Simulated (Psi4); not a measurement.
# A workflow on Cl2 (chlorine)

We compute a structure relaxation (singlet Cl2, PBE/def2-SVPD), then a single-point energy (doublet [Cl2]+, UPBE/def2-SVPD), then a structure relaxation (doublet [Cl2]+, UPBE/def2-SVPD), then the energy (doublet [Cl2]−, UPBE/def2-SVPD), then a structure relaxation (doublet [Cl2]−, UPBE/def2-SVPD) of Cl2. 

The results are computed with Psi4 1.11.

**The experiment to reproduce.**

NIST CCCBDB quotes, for the gas: adiabatic ionisation energy 11.48 eV.

Huber and Herzberg, Constants of Diatomic Molecules quotes, for the gas: bond length 1.9879 Å.

The results are compared with them further down.

## (1) The structure to begin with

Cl2 has 2 atoms, charge 0, and is taken as a singlet. SMILES: `ClCl`. Geometry: relaxed at PBE0-D4/def2-TZVP. The run starts from this shape.

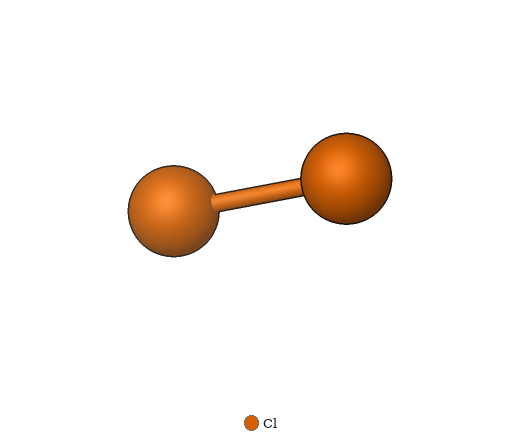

Viewed from a chosen angle; chlorine orange.

## (2) A structure relaxation at PBE/def2-SVPD (density fitting) (run 1)

Contents of job.py:

```python
import psi4

psi4.set_memory(1600000000)
psi4.set_num_threads(1)
psi4.set_output_file('psi4.out', False)

m = psi4.geometry("""
0 1
Cl     0.845690    -0.281600     0.433600
Cl    -0.845690     0.281600    -0.433600
symmetry c1
""")

psi4.set_options({
    'basis': 'def2-SVPD',
})

e_tot, wfn = psi4.optimize("pbe", return_wfn=True)
print(f'pbe energy: {e_tot:.10f} Eh')
print(m.to_string(dtype='xyz', units='Angstrom'))
```

Started as:

```sh
$ python job.py
```

psi4.out:

```text
Psi4 1.11 release

gradient() will perform analytic gradient computation.

   => Loading Basis Set <=

    Name: DEF2-SVPD
    Role: ORBITAL
    Keyword: BASIS

         ---------------------------------------------------------
                                   SCF
                              RKS Reference
                        1 Threads,   1525 MiB Core
         ---------------------------------------------------------

  ==> Geometry <==

    Molecular point group: c1
    Full point group: D_inf_h

    Geometry (in Angstrom), charge = 0, multiplicity = 1:

       Center              X                  Y                   Z               Mass
    ------------   -----------------  -----------------  -----------------  -----------------
         CL           0.991210924123    -0.000000000000    -0.000000000000    34.968852682000
         CL          -0.991210924123     0.000000000000     0.000000000000    34.968852682000

  Running in c1 symmetry.

  Rotational constants: A = ************  B =      0.24533  C =      0.24533 [cm^-1]
  Rotational constants: A = ************  B =   7354.84730  C =   7354.84730 [MHz]
  Nuclear repulsion =   77.144132576525436

  Charge       = 0
  Multiplicity = 1
  Electrons    = 34
  Nalpha       = 17
  Nbeta        = 17

  ==> Algorithm <==

  SCF Algorithm Type is DF.
  DIIS enabled.
  MOM disabled.
  Fractional occupation disabled.
  Guess Type is SAD.
  Energy threshold   = 1.00e-08
  Density threshold  = 1.00e-08
  Integral threshold = 1.00e-12

  ==> Primary Basis <==

  Basis Set: DEF2-SVPD
    Blend: DEF2-SVPD
    Number of shells: 22
    Number of basis functions: 54
    Number of Cartesian functions: 58
    Spherical Harmonics?: true
    Max angular momentum: 2

  ==> DFT Potential <==

   => LibXC <=

    Version 7.1.2

   => Composite Functional: PBE <=

    PBE GGA Exchange-Correlation Functional

    Deriv               =              1
    GGA                 =           TRUE
    Meta                =          FALSE

    Exchange Hybrid     =          FALSE
    MP2 Hybrid          =          FALSE

   => Exchange Functionals <=

    1.0000     XC_GGA_X_PBE

   => Correlation Functionals <=

    1.0000     XC_GGA_C_PBE

   => LibXC Density Thresholds  <==

    XC_GGA_C_PBE:  1.00E-12
    XC_GGA_X_PBE:  1.00E-15

   => Molecular Quadrature <=

    Radial Scheme          =       TREUTLER
    Pruning Scheme         =           NONE
    Nuclear Scheme         =       TREUTLER

    Blocking Scheme        =         OCTREE
    BS radius alpha        =              1
    Pruning alpha          =              1
    Radial Points          =             75
    Spherical Points       =            302
    Total Points           =          43490
    Total Blocks           =            398
    Max Points             =            251
    Max Functions          =             53
    Weights Tolerance      =       1.00E-15

   => Loading Basis Set <=

    Name: (DEF2-SVPD AUX)
    Role: JKFIT
    Keyword: DF_BASIS_SCF

  ==> Integral Setup <==

  DFHelper Memory: AOs need 0.007 GiB; user supplied 1.059 GiB.
  SCF_SUBTYPE=INCORE selected. In-core MEM_DF algorithm will be used.
  Using in-core AOs.

  ==> MemDFJK: Density-Fitted J/K Matrices <==

    J tasked:                   Yes
    K tasked:                    No
    wK tasked:                   No
    Memory [MiB]:              1084
    Algorithm:                 Core
    Schwarz Cutoff:           1E-12
    Mask sparsity (%):       0.6173
    Fitting Condition:        1E-10

   => Auxiliary Basis Set <=

  Basis Set: (DEF2-SVPD AUX)
    Blend: DEF2-UNIVERSAL-JKFIT
    Number of shells: 76
    Number of basis functions: 256
    Number of Cartesian functions: 310
    Spherical Harmonics?: true
    Max angular momentum: 4

  Cached 100.0% of DFT collocation blocks in 0.058 [GiB].

  Minimum eigenvalue in the overlap matrix is 2.3042937950E-03.
  Reciprocal condition number of the overlap matrix is 5.5175889657E-04.
    Using symmetric orthogonalization.

  ==> Pre-Iterations <==

  SCF Guess: Superposition of Atomic Densities via on-the-fly atomic UHF (no occupation information).

   -------------------------
    Irrep   Nso     Nmo
   -------------------------
     A         54      54
   -------------------------
    Total      54      54
   -------------------------

  ==> Iterations <==

                           Total Energy        Delta E     RMS |[F,P]|

   @DF-RKS iter SAD:  -919.72392987214937   -9.19724e+02   0.00000e+00
   @DF-RKS iter   1:  -919.68747790610234    3.64520e-02   3.42583e-03 ADIIS/DIIS
   @DF-RKS iter   2:  -919.69458804522640   -7.11014e-03   2.58286e-03 ADIIS/DIIS
   @DF-RKS iter   3:  -919.70411894502672   -9.53090e-03   3.57297e-04 ADIIS/DIIS
   @DF-RKS iter   4:  -919.70430659869555   -1.87654e-04   1.09935e-04 ADIIS/DIIS
   @DF-RKS iter   5:  -919.70432702210132   -2.04234e-05   6.50980e-07 DIIS
   @DF-RKS iter   6:  -919.70432702293385   -8.32529e-10   1.35984e-07 DIIS
   @DF-RKS iter   7:  -919.70432702296580   -3.19460e-11   1.34220e-09 DIIS
  Energy and wave function converged.

  ==> Post-Iterations <==

   Electrons on quadrature grid:
      Ntotal   =   33.9999990588 ; deviation = -9.412e-07

    Orbital Energies [Eh]
    ---------------------

    Doubly Occupied:

       1A   -100.709712     2A   -100.709635     3A     -9.241729
       4A     -9.241650     5A     -7.077745     6A     -7.077704
       7A     -7.059302     8A     -7.059302     9A     -7.059286
      10A     -7.059286    11A     -0.877126    12A     -0.707308
      13A     -0.450250    14A     -0.373624    15A     -0.373624
      16A     -0.272985    17A     -0.272985

    Virtual:

[... 13 lines left out ...]
  @DF-RKS Final Energy:  -919.70432702296580
[... 4 lines left out ...]
    One-Electron Energy =               -1422.8229482507924786
[... 1 line left out ...]
    DFT Exchange-Correlation Energy =     -56.0474302706329439
[... 1 line left out ...]
    VV10 Nonlocal Energy =                  0.0000000000000000
[... 15 lines left out ...]
 Dipole X            :          0.0000000            0.0000000            0.0000000
[... 1 line left out ...]
 Dipole Z            :         -0.0000000            0.0000000           -0.0000000
[... 104 lines left out ...]
	                                 ==> Convergence Check <==
[... 6 lines left out ...]
	   Step    Total Energy     Delta E     Max Force     RMS Force      Max Disp      RMS Disp   ~
[... 73 lines left out ...]
    Weights Tolerance      =       1.00E-15
[... 41 lines left out ...]
   @DF-RKS iter   0:  -919.69399225109191   -9.19694e+02   1.51753e-03
[... 1 line left out ...]
   @DF-RKS iter   2:  -919.70558959188088    6.42699e-05   3.30874e-04 ADIIS/DIIS
[... 1 line left out ...]
   @DF-RKS iter   4:  -919.70577244155743   -5.12539e-07   5.41468e-07 DIIS
[... 1 line left out ...]
   @DF-RKS iter   6:  -919.70577244206152   -5.68434e-13   1.00601e-09 DIIS
[... 7 lines left out ...]
    Final Occupation by Irrep:
[... 9 lines left out ...]
    Nuclear Repulsion Energy =             75.6452498013869814
[... 1 line left out ...]
    Two-Electron Energy =                 480.5183185369297689
[... 1 line left out ...]
    Empirical Dispersion Energy =           0.0000000000000000
[... 1 line left out ...]
    Total Energy =                       -919.7057724420615159
[... 15 lines left out ...]
 Dipole Y            :          0.0000000            0.0000000            0.0000000
[... 40 lines left out ...]
    Weights Tolerance      =       1.00E-15
[... 35 lines left out ...]
	Measures of convergence in internal coordinates in au.
[... 6 lines left out ...]
	  Convergence Criteria     1.00e-06 *    3.00e-04 *             o    1.20e-03 *             o
[... 80 lines left out ...]
                           Total Energy        Delta E     RMS |[F,P]|
[... 2 lines left out ...]
   @DF-RKS iter   1:  -919.70610061796742   -9.07022e-03   2.09000e-04 ADIIS/DIIS
[... 1 line left out ...]
   @DF-RKS iter   3:  -919.70617370055731   -1.16921e-04   1.23279e-05 DIIS
[... 1 line left out ...]
   @DF-RKS iter   5:  -919.70617391747646   -6.26301e-10   1.39710e-08 DIIS
[... 1 line left out ...]
  Energy and wave function converged.
[... 12 lines left out ...]
  @DF-RKS Final Energy:  -919.70617391747714
[... 4 lines left out ...]
    One-Electron Energy =               -1417.5575498565717680
[... 1 line left out ...]
    DFT Exchange-Correlation Energy =     -56.0211410278904012
[... 1 line left out ...]
    VV10 Nonlocal Energy =                  0.0000000000000000
[... 15 lines left out ...]
 Dipole X            :          0.0000001            0.0000000            0.0000001
[... 1 line left out ...]
 Dipole Z            :         -0.0000000            0.0000000           -0.0000000
[... 73 lines left out ...]
	                                 ==> Convergence Check <==
[... 6 lines left out ...]
	   Step    Total Energy     Delta E     Max Force     RMS Force      Max Disp      RMS Disp
[... 65 lines left out ...]
                           Total Energy        Delta E     RMS |[F,P]|
[... 2 lines left out ...]
   @DF-RKS iter   1:  -919.70618242451872   -1.55053e-03   3.49554e-05 DIIS
[... 1 line left out ...]
   @DF-RKS iter   3:  -919.70618447658671   -3.32612e-06   1.84891e-06 DIIS
[... 1 line left out ...]
   @DF-RKS iter   5:  -919.70618448140863   -2.43290e-11   2.55865e-09 DIIS
[... 7 lines left out ...]
    Final Occupation by Irrep:
[... 9 lines left out ...]
    Nuclear Repulsion Energy =             74.3129981627290732
[... 1 line left out ...]
    Two-Electron Energy =                 479.1812360136132725
[... 1 line left out ...]
    Empirical Dispersion Energy =           0.0000000000000000
[... 1 line left out ...]
    Total Energy =                       -919.7061844814086271
[... 15 lines left out ...]
 Dipole Y            :         -0.0000000            0.0000000           -0.0000000
[... 40 lines left out ...]
    Weights Tolerance      =       1.00E-15
[... 35 lines left out ...]
	Measures of convergence in internal coordinates in au.
[... 6 lines left out ...]
	  Convergence Criteria     1.00e-06 *    3.00e-04 *             o    1.20e-03 *             o
[... 55 lines left out ...]
  Cached 100.0% of DFT collocation blocks in 0.058 [GiB].

  Minimum eigenvalue in the overlap matrix is 2.5867618667E-03.
  Reciprocal condition number of the overlap matrix is 6.2743259070E-04.
    Using symmetric orthogonalization.

  ==> Iterations <==

                           Total Energy        Delta E     RMS |[F,P]|

   @DF-RKS iter   0:  -919.70592134826461   -9.19706e+02   3.17431e-05
   @DF-RKS iter   1:  -919.70618468289456   -2.63335e-04   5.91715e-06 DIIS
   @DF-RKS iter   2:  -919.70618464617041    3.67241e-08   7.55012e-06 DIIS
   @DF-RKS iter   3:  -919.70618474173477   -9.55644e-08   3.07233e-07 DIIS
   @DF-RKS iter   4:  -919.70618474186540   -1.30626e-10   2.31613e-08 DIIS
   @DF-RKS iter   5:  -919.70618474186688   -1.47793e-12   1.78185e-08 DIIS
   @DF-RKS iter   6:  -919.70618474186585    1.02318e-12   8.97658e-10 DIIS
  Energy and wave function converged.

  ==> Post-Iterations <==

   Electrons on quadrature grid:
      Ntotal   =   33.9999976434 ; deviation = -2.357e-06

    Orbital Energies [Eh]
    ---------------------

    Doubly Occupied:

       1A   -100.713122     2A   -100.713053     3A     -9.243636
       4A     -9.243564     5A     -7.079970     6A     -7.079966
       7A     -7.061315     8A     -7.061315     9A     -7.061299
      10A     -7.061299    11A     -0.858056    12A     -0.715065
      13A     -0.444578    14A     -0.365270    15A     -0.365270
      16A     -0.278697    17A     -0.278697

    Virtual:

      18A     -0.185197    19A      0.015595    20A      0.044125
      21A      0.065810    22A      0.065810    23A      0.073736
      24A      0.102973    25A      0.102973    26A      0.137215
[... 8 lines of this table left out ...]
      51A      1.051477    52A      1.051477    53A      1.064524
      54A      1.536714

    Final Occupation by Irrep:
              A
    DOCC [    17 ]
    NA   [    17 ]
    NB   [    17 ]

  @DF-RKS Final Energy:  -919.70618474186585

   => Energetics <=

    Nuclear Repulsion Energy =             74.2811140195653792
    One-Electron Energy =               -1417.1174929178589537
    Two-Electron Energy =                 479.1492311654695868
    DFT Exchange-Correlation Energy =     -56.0190370090418241
    Empirical Dispersion Energy =           0.0000000000000000
    VV10 Nonlocal Energy =                  0.0000000000000000
    Total Energy =                       -919.7061847418658544

Computation Completed

Properties will be evaluated at   0.000000,   0.000000,   0.000000 [a0]

Properties computed using the SCF density matrix

 Multipole Moments:

 ------------------------------------------------------------------------------------
     Multipole            Electronic (a.u.)      Nuclear  (a.u.)        Total (a.u.)
 ------------------------------------------------------------------------------------

 L = 1.  Multiply by 2.5417464519 to convert [e a0] to [Debye]
 Dipole X            :         -0.0000000            0.0000000           -0.0000000
 Dipole Y            :         -0.0000000            0.0000000           -0.0000000
 Dipole Z            :          0.0000000            0.0000000            0.0000000
 Magnitude           :                                                    0.0000000

 ------------------------------------------------------------------------------------

	total time  =          0 seconds =       0.00 minutes

         ------------------------------------------------------------
                                   SCF GRAD
         ------------------------------------------------------------

  ==> Geometry <==

    Molecular point group: c1
    Full point group: D_inf_h

    Geometry (in Angstrom), charge = 0, multiplicity = 1:

       Center              X                  Y                   Z               Mass
    ------------   -----------------  -----------------  -----------------  -----------------
         CL           1.029415187845    -0.000000000000    -0.000000000000    34.968852682000
         CL          -1.029415187845     0.000000000000     0.000000000000    34.968852682000

  Nuclear repulsion =   74.281114019565379

   => Molecular Quadrature <=

    Radial Scheme          =       TREUTLER
    Pruning Scheme         =           NONE
    Nuclear Scheme         =       TREUTLER

    Blocking Scheme        =         OCTREE
    BS radius alpha        =              1
    Pruning alpha          =              1
    Radial Points          =             75
    Spherical Points       =            302
    Total Points           =          43508
    Total Blocks           =            402
    Max Points             =            250
    Max Functions          =             53
    Weights Tolerance      =       1.00E-15

  -Total Gradient:
     Atom            X                  Y                   Z
    ------   -----------------  -----------------  -----------------
       1       -0.000053749049     0.000000000000    -0.000000000000
       2        0.000053749048    -0.000000000000     0.000000000000

	total time  =          0 seconds =       0.00 minutes

    			-----------------------------------------

    			 OPTKING 3.0: for geometry optimizations

    			        with contributions from

    			-----------------------------------------

	                            ===> Fragment 1 <==

	 Z (Atomic Numbers)          Masses                          Geom
	      17.000000            34.968853          1.94531277 -0.00000000 -0.00000000
	      17.000000            34.968853         -1.94531277  0.00000000  0.00000000

	 - Coordinate -           - BOHR/RAD -       - ANG/DEG -
	 R(1,2)           =         3.890626           2.058830

	        --- Internal Coordinate Step in ANG or DEG, aJ/ANG or AJ/DEG ---
	-------------------------------------------------------------------------------
	           Coordinate      Previous         Force          Change          New
	           ----------      --------        ------          ------        ------
	               R(1,2)       2.05883        0.00044        0.00015       2.05898
	-------------------------------------------------------------------------------

	                                 ==> Convergence Check <==

	Measures of convergence in internal coordinates in au.

	Criteria marked as inactive (o), active & met (*), and active & unmet ( ).

	----------------------------------------------------------------------------------------------
	   Step    Total Energy     Delta E     Max Force     RMS Force      Max Disp      RMS Disp
	----------------------------------------------------------------------------------------------
	  Convergence Criteria     1.00e-06 *    3.00e-04 *             o    1.20e-03 *             o
	----------------------------------------------------------------------------------------------
	     5    -919.70618474   -2.60e-07 *    5.37e-05 *    5.37e-05 o    2.84e-04 *    2.84e-04 o  ~
	----------------------------------------------------------------------------------------------

Next Geometry in Ang
	Fragment 1 (Ang)

	   Cl   1.0294903266  -0.0000000000  -0.0000000000
	   Cl  -1.0294903266   0.0000000000   0.0000000000

    Final optimized geometry and variables:
    Molecular point group: c1
    Full point group: D_inf_h

    Geometry (in Angstrom), charge = 0, multiplicity = 1:

    CL           1.029415187845    -0.000000000000    -0.000000000000
    CL          -1.029415187845     0.000000000000     0.000000000000

[set-up sections that repeat, and orbital energies of the middle runs, are left out above]
```

The script printed:

```text
Optimizer: Optimization complete!
pbe energy: -919.7061847419 Eh
2
0 1 Cl2
Cl                    1.029415187845     0.000000000000     0.000000000000
Cl                   -1.029415187845     0.000000000000     0.000000000000
```

Run time: 5.7 s. Hardware: 1 thread of Intel Xeon 6975P-C (Granite Rapids), shared host; peak memory 0.28 GiB.

The path in brief:

```tsv
step	energy from the first frame kept (eV)	largest force (eV/Å)
0	0.0000	1.4081
1	-0.0393	0.6226
2	-0.0503	0.0972
3	-0.0505	0.0163
4	-0.0506	0.0028
```

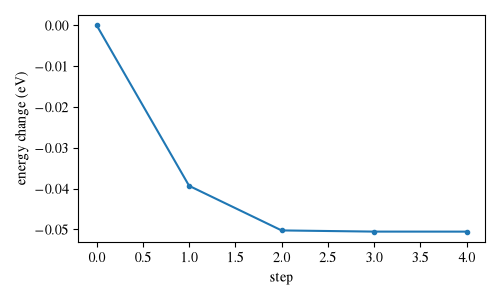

Energy along the run.

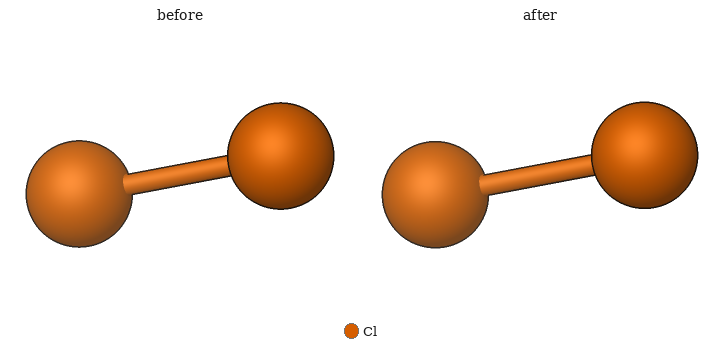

Before and after, at one scale.

After the run. Bond lengths: Cl1–Cl2 2.059 Å.

## (3) The doublet cation: the energy at UPBE/def2-SVPD (density fitting) (run 2)

Contents of job.inp:

```
memory 1600 mb

molecule {
  1 2
  Cl     1.65971811    -0.55265796     0.85096635
  Cl    -1.65971811     0.55265796    -0.85096635
  units au
  symmetry c1
}

set globals {
  basis def2-SVPD
  reference uks
}

energy_value, wavefunction = energy("pbe", return_wfn=True)
```

Started as:

```sh
$ psi4 job.inp job.out -n 1
```

job.out, shortened:

```text
[...]
  Running in c1 symmetry.
[...]
  Nuclear repulsion =   74.281143817033779
[...]
  Multiplicity = 2
[...]
  Nalpha       = 17
  Nbeta        = 16
[...]
    Number of basis functions: 54
[...]
   @DF-UKS iter   1:  -919.27484389188089    3.78367e-01   2.12887e-03 DIIS/ADIIS
[...]
   @DF-UKS iter  11:  -919.28376386178991   -2.35647e-08   3.55234e-08 DIIS
[...]
   @S^2 Observed:                7.512790209E-01
[...]
  @DF-UKS Final Energy:  -919.28376386178991
   => Energetics <=
    Nuclear Repulsion Energy =             74.2811438170337794
    One-Electron Energy =               -1406.0413525821036274
    Two-Electron Energy =                 468.1348380098195889
    DFT Exchange-Correlation Energy =     -55.6583931065396342
    Empirical Dispersion Energy =           0.0000000000000000
    VV10 Nonlocal Energy =                  0.0000000000000000
    Total Energy =                       -919.2837638617899074
[...]
```

Wall time 2.4 s (1 thread of Intel Xeon 6975P-C (Granite Rapids), shared host); peak memory 0.26 GiB.

[end of part 1 of 3]
